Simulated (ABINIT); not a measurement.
## Ru: single-point calculation

Ru (P6₃/mmc, 2 atoms in the cell), computed with Kohn-Sham DFT of a periodic cell, PBE0, PseudoDojo NC SR PBE v0.4.1 standard, no spin polarisation (ABINIT 10.8.3).

The structure derives from an entry of the Crystallography Open Database.

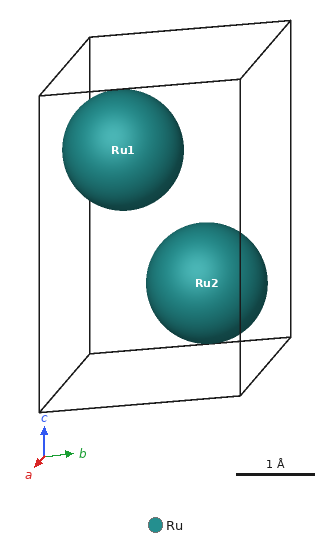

*The structure as given in the input (spheres-only view of the cell of the calculation, seen at an oblique angle; atoms are numbered from 1 in the order of the input). An atom can appear more than once, as a periodic image.*

The input:
```
pp_dirpath "./"
pseudos "Ru.upf"

acell 2.7058 2.7058 4.2819 Angstrom
rprim
     1.0000000000     0.0000000000     0.0000000000
    -0.5000000000     0.8660254038     0.0000000000
     0.0000000000     0.0000000000     1.0000000000
ntypat 1
znucl 44
natom 2
typat 1 1
xred
     0.6666666667     0.3333333333     0.7500000000
     0.3333333333     0.6666666667     0.2500000000

ecut 952.398519 eV

kptopt 1
ngkpt 4 4 2
nshiftk 1
shiftk 0.0 0.0 0.0

ixc 41

nband 20
occopt 3
tsmear 0.00183747

nstep 60
toldfe 1.0e-7

iomode 3
prtwf 0
prtden 0
prteig 0
prtebands 0
```

Run as:
```bash
mpirun --bind-to none -np 4 abinit run.abi > log 2>&1
```

The program's output:
```
.Version 10.8.3 of ABINIT
 Symmetries : space group P6_3/m m c (#194); Bravais hP (primitive hexag.)
================================================================================
 Values of the parameters that define the memory need of the present run
     intxc =       0    ionmov =       0      iscf =       7    lmnmax =       6
     lnmax =       6     mgfft =      45  mpssoang =       3    mqgrid =    3001
     natom =       2  nloc_mem =       1    nspden =       1   nspinor =       1
    nsppol =       1      nsym =      24    n1xccc =    2501    ntypat =       1
    occopt =       3   xclevel =       2
       mpw =        1846          nfft =       40500          nkpt =           8
================================================================================
================================================================================

--------------------------------------------------------------------------------
------------- Echo of variables that govern the present computation ------------
--------------------------------------------------------------------------------
 -outvars: echo values of preprocessed input variables --------
            acell      5.1132209515E+00  5.1132209515E+00  8.0916182985E+00 Bohr
              amu      1.01070000E+02
             ecut      3.50000000E+01 Hartree
              ixc          41
         kptrlatt        4    0    0      0    4    0      0    0    2
          kptrlen      1.61832366E+01
            natom           2
            nband          20
          nbandhf          20
            ngfft          30      30      45
             nkpt           8
           nkpthf          32
            nstep          60
             nsym          24
           ntypat           1
           occopt           3
           prtden           0
        prtebands           0
           prteig           0
            prtwf           0
            rprim      1.0000000000E+00  0.0000000000E+00  0.0000000000E+00
                      -5.0000000000E-01  8.6602540380E-01  0.0000000000E+00
                       0.0000000000E+00  0.0000000000E+00  1.0000000000E+00
          spgroup         194
           toldfe      1.00000000E-07 Hartree
           tsmear      1.83747000E-03 Hartree
            typat      1  1
          usefock           1
           xangst      1.3529000000E+00  7.8109717920E-01  3.2114250000E+00
                       2.0313302815E-18  1.5621943584E+00  1.0704750000E+00
            xcart      2.5566104757E+00  1.4760597464E+00  6.0687137239E+00
                       3.8386579032E-18  2.9521194928E+00  2.0229045746E+00
             xred      6.6666666667E-01  3.3333333333E-01  7.5000000000E-01
                       3.3333333333E-01  6.6666666667E-01  2.5000000000E-01
            znucl       44.00000

================================================================================

 chkinp: Checking input parameters for consistency.

================================================================================
== DATASET  1 ==================================================================

--- !DatasetInfo
iteration_state: {dtset: 1, }
dimensions: {natom: 2, nkpt: 8, mband: 20, nsppol: 1, nspinor: 1, nspden: 1, mpw: 1846, }
cutoff_energies: {ecut:  35.0, pawecutdg:  -1.0, }
electrons: {nelect:   3.20000000E+01, charge:   0.00000000E+00, occopt:   3.00000000E+00, tsmear:   1.83747000E-03, }
meta: {optdriver: 0, ionmov: 0, optcell: 0, iscf: 7, paral_kgb: 0, }
...

 Exchange-correlation functional for the present dataset will be:
  PBE0 with alpha=0.25

 Real(R)+Recip(G) space primitive vectors, cartesian coordinates (Bohr,Bohr^-1):
 R(1)=  5.1132210  0.0000000  0.0000000  G(1)=  0.1955714  0.1129132  0.0000000
 R(2)= -2.5566105  4.4281792  0.0000000  G(2)=  0.0000000  0.2258265  0.0000000
 R(3)=  0.0000000  0.0000000  8.0916183  G(3)=  0.0000000  0.0000000  0.1235847
 Unit cell volume ucvol=  1.8321252E+02 bohr^3
 Angles (23,13,12)=  9.00000000E+01  9.00000000E+01  1.20000000E+02 degrees

 getcut: wavevector=  0.0000  0.0000  0.0000  ngfft=  30  30  45
         ecut(hartree)=     35.000   => boxcut(ratio)=   2.04182

--- Pseudopotential description ------------------------------------------------
- pspini: atom type   1  psp file is ./Ru.upf
12 -101130 2 -1 1584                          pspcod,pspxc,lmax,lloc,mmax
     nproj     2     2     2

   1.28764132E+03                                ecore*ucvol(ha*bohr**3)
--------------------------------------------------------------------------------

================================================================================

--- !BeginCycle
iteration_state: {dtset: 1, }
solver: {iscf: 7, nstep: 60, nline: 4, wfoptalg: 0, }
tolerances: {toldfe: 1.00E-07, }
...

     iter   Etot(hartree)      deltaE(h)  residm     vres2
 ETOT  1  -196.87039785952    -1.969E+02 2.587E-01 1.303E+03
 ETOT  2  -201.55997603598    -4.690E+00 3.817E-03 1.321E+03
 ETOT  3  -201.95569664915    -3.957E-01 3.432E-03 3.014E+02
 ETOT  4  -202.03939154991    -8.369E-02 1.151E-03 4.344E+01
 ETOT  5  -202.05716661916    -1.778E-02 1.941E-04 9.289E+00
 ETOT  6  -202.06132472941    -4.158E-03 7.441E-05 2.766E-01
 ETOT  7  -202.06184095626    -5.162E-04 9.555E-06 5.103E-02
 ETOT  8  -202.06185130247    -1.035E-05 8.293E-07 1.525E-01
 ETOT  9  -202.06184386084     7.442E-06 1.815E-07 1.705E-01
 ETOT 10  -202.06185484715    -1.099E-05 1.484E-07 1.252E-01
 ETOT 11  -202.06183917194     1.568E-05 1.640E-07 1.861E-01
 ETOT 12  -202.06185656540    -1.739E-05 1.702E-07 1.170E-01
 ETOT 13  -202.06189018204    -3.362E-05 6.088E-07 1.140E-03
 ETOT 14  -202.06189438128    -4.199E-06 8.245E-08 1.524E-04
 ETOT 15  -202.06189177102     2.610E-06 7.629E-08 1.033E-02
 ETOT 16  -202.06189258508    -8.141E-07 1.955E-08 6.550E-03
 ETOT 17  -202.06189341620    -8.311E-07 1.215E-07 3.657E-03
 ETOT 18  -202.06189290499     5.112E-07 1.118E-08 6.069E-03
 ETOT 19  -202.06189422068    -1.316E-06 1.411E-08 9.257E-04
 ETOT 20  -202.06189457335    -3.527E-07 1.236E-08 1.158E-04
 ETOT 21  -202.06189460231    -2.895E-08 1.705E-09 1.647E-04
 ETOT 22  -202.06189463943    -3.713E-08 9.614E-10 1.775E-05

 At SCF step   22, etot is converged :
  for the second time, diff in etot=  3.713E-08 < toldfe=  1.000E-07

 Cartesian components of stress tensor (hartree/bohr^3)
  sigma(1 1)=  4.16205865E-04  sigma(3 2)=  0.00000000E+00
  sigma(2 2)=  4.16205864E-04  sigma(3 1)=  0.00000000E+00
  sigma(3 3)=  8.68440195E-04  sigma(2 1)=  0.00000000E+00

--- !ResultsGS
iteration_state: {dtset: 1, }
comment   : Summary of ground state results
lattice_vectors:
- [  5.1132210,   0.0000000,   0.0000000, ]
- [ -2.5566105,   4.4281792,   0.0000000, ]
- [  0.0000000,   0.0000000,   8.0916183, ]
lattice_lengths: [   5.11322,    5.11322,    8.09162, ]
lattice_angles: [ 90.000,  90.000, 120.000, ] # degrees, (23, 13, 12)
lattice_volume:   1.8321252E+02
convergence: {deltae: -3.713E-08, res2:  1.775E-05, residm:  9.614E-10, diffor: null, }
etotal    :  -2.02061895E+02
entropy   :   0.00000000E+00
fermie    :   6.43950616E-01
cartesian_stress_tensor: # hartree/bohr^3
- [  4.16205865E-04,   0.00000000E+00,   0.00000000E+00, ]
- [  0.00000000E+00,   4.16205864E-04,   0.00000000E+00, ]
- [  0.00000000E+00,   0.00000000E+00,   8.68440195E-04, ]
pressure_GPa:  -1.6680E+01
xred      :
- [  6.6667E-01,   3.3333E-01,   7.5000E-01, Ru]
- [  3.3333E-01,   6.6667E-01,   2.5000E-01, Ru]
cartesian_forces: # hartree/bohr
- [ -0.00000000E+00,  -0.00000000E+00,  -0.00000000E+00, ]
- [ -0.00000000E+00,  -0.00000000E+00,  -0.00000000E+00, ]
force_length_stats: {min:   0.00000000E+00, max:   0.00000000E+00, mean:   0.00000000E+00, }
...

 Integrated electronic density in atomic spheres:
 ------------------------------------------------
 Atom  Sphere_radius  Integrated_density
    1        2.00000         12.89412867
    2        2.00000         12.89412867
================================================================================

 ----iterations are completed or convergence reached----

 Mean square residual over all n,k,spin=   93.633E-12; max=  96.144E-11
 reduced coordinates (array xred) for    2 atoms
       0.666666666667      0.333333333333      0.750000000000
       0.333333333333      0.666666666667      0.250000000000
 rms dE/dt=  0.0000E+00; max dE/dt=  0.0000E+00; dE/dt below (all hartree)
    1       0.000000000000      0.000000000000      0.000000000000
    2       0.000000000000      0.000000000000      0.000000000000

 cartesian coordinates (angstrom) at end:
    1      1.35290000000000     0.78109717920068     3.21142500000000
    2      0.00000000000000     1.56219435840136     1.07047500000000

 cartesian forces (hartree/bohr) at end:
    1     -0.00000000000000    -0.00000000000000    -0.00000000000000
    2     -0.00000000000000    -0.00000000000000    -0.00000000000000
 frms,max,avg= 0.0000000E+00 0.0000000E+00   0.000E+00  0.000E+00  0.000E+00 h/b

 cartesian forces (eV/Angstrom) at end:
    1     -0.00000000000000    -0.00000000000000    -0.00000000000000
    2     -0.00000000000000    -0.00000000000000    -0.00000000000000
 frms,max,avg= 0.0000000E+00 0.0000000E+00   0.000E+00  0.000E+00  0.000E+00 e/A
 length scales=  5.113220951481  5.113220951481  8.091618298525 bohr
              =  2.705800000000  2.705800000000  4.281900000000 angstroms
 Fermi (or HOMO) energy (hartree) =   0.64395   Average Vxc (hartree)=  -0.42068
 Eigenvalues (hartree) for nkpt=   8  k points:
 kpt#   1, nband= 20, wtk=  0.03125, kpt=  0.0000  0.0000  0.0000 (reduced coord)
  -2.22111   -2.21294   -1.09463   -1.05098   -1.05098   -1.04499   -1.04279   -1.04279
   0.29960    0.36373    0.50589    0.50589    0.51103    0.53275    0.53275    0.55888
   0.55888    0.70503    0.70922    0.70922
      occupation numbers for kpt#   1
   2.00000    2.00000    2.00000    2.00000    2.00000    2.00000    2.00000    2.00000
   2.00000    2.00000    2.00000    2.00000    2.00000    2.00000    2.00000    2.00000
   2.00000    0.00000    0.00000    0.00000
 prteigrs : prtvol=0 or 1, do not print more k-points.

--- !EnergyTerms
iteration_state     : {dtset: 1, }
comment             : Components of total free energy in Hartree
kinetic             :  6.50380510871822E+01
hartree             :  2.82901433218201E+01
xc                  : -2.94416629102831E+01
Ewald energy        : -1.63992206330996E+02
psp_core            :  7.02812967612548E+00
local_psp           : -1.19993147120854E+02
non_local_psp+x     :  1.10092362289023E+01
internal            : -2.02061456048103E+02
'-kT*entropy'       : -4.38591329313081E-04
total_energy        : -2.02061894639432E+02
...

--- !EnergyTermsDC
iteration_state     : {dtset: 1, }
comment             : '"Double-counting" decomposition of free energy'
band_energy         : -1.38358686584554E+01
Ewald energy        : -1.63992206330996E+02
psp_core            :  7.02812967612548E+00
xc_dc               : -3.12623834104517E+01
internal            : -2.02062328723778E+02
'-kT*entropy'       : -4.38591329313081E-04
total_energy_dc     : -2.02062767315107E+02
...

 Cartesian components of stress tensor (hartree/bohr^3)
  sigma(1 1)=  4.16205865E-04  sigma(3 2)=  0.00000000E+00
  sigma(2 2)=  4.16205864E-04  sigma(3 1)=  0.00000000E+00
  sigma(3 3)=  8.68440195E-04  sigma(2 1)=  0.00000000E+00

-Cartesian components of stress tensor (GPa)         [Pressure= -1.6680E+01 GPa]
- sigma(1 1)=  1.22451993E+01  sigma(3 2)=  0.00000000E+00
- sigma(2 2)=  1.22451993E+01  sigma(3 1)=  0.00000000E+00
- sigma(3 3)=  2.55503927E+01  sigma(2 1)=  0.00000000E+00

== END DATASET(S) ==============================================================
================================================================================

 -outvars: echo values of variables after computation  --------
            acell      5.1132209515E+00  5.1132209515E+00  8.0916182985E+00 Bohr
           etotal     -2.0206189464E+02
            fcart     -0.0000000000E+00 -0.0000000000E+00 -0.0000000000E+00
                      -0.0000000000E+00 -0.0000000000E+00 -0.0000000000E+00
            rprim      1.0000000000E+00  0.0000000000E+00  0.0000000000E+00
                      -5.0000000000E-01  8.6602540380E-01  0.0000000000E+00
                       0.0000000000E+00  0.0000000000E+00  1.0000000000E+00
           strten      4.1620586520E-04  4.1620586380E-04  8.6844019526E-04
                       0.0000000000E+00  0.0000000000E+00  0.0000000000E+00
           xangst      1.3529000000E+00  7.8109717920E-01  3.2114250000E+00
                       2.0313302815E-18  1.5621943584E+00  1.0704750000E+00
             xred      6.6666666667E-01  3.3333333333E-01  7.5000000000E-01
                       3.3333333333E-01  6.6666666667E-01  2.5000000000E-01
 Calculation completed.
```

Summary:

- outcome: converged
- space group (tolerance 0.01 Å): P6₃/mmc (194)
- electrons treated: 32
- free energy: −5498.3843 eV
- Fermi energy: 17.523 eV
- gap on the k-point mesh: none (metallic)
- pressure: −16.68 GPa
- largest force (length of the vector): under 0.001 eV/Å
- hardware: 4 threads of Arm Neoverse V2, 24 GiB of memory available, shared host
- wall time: 16 min (CPU time 65 min)
- peak memory: 0.36 GiB

Remarks:

The settings depart from the standard set-up of this series, which can bear on the numbers. Points of doubt noted for this run: coarse exchange mesh; cutoff too low for stress.
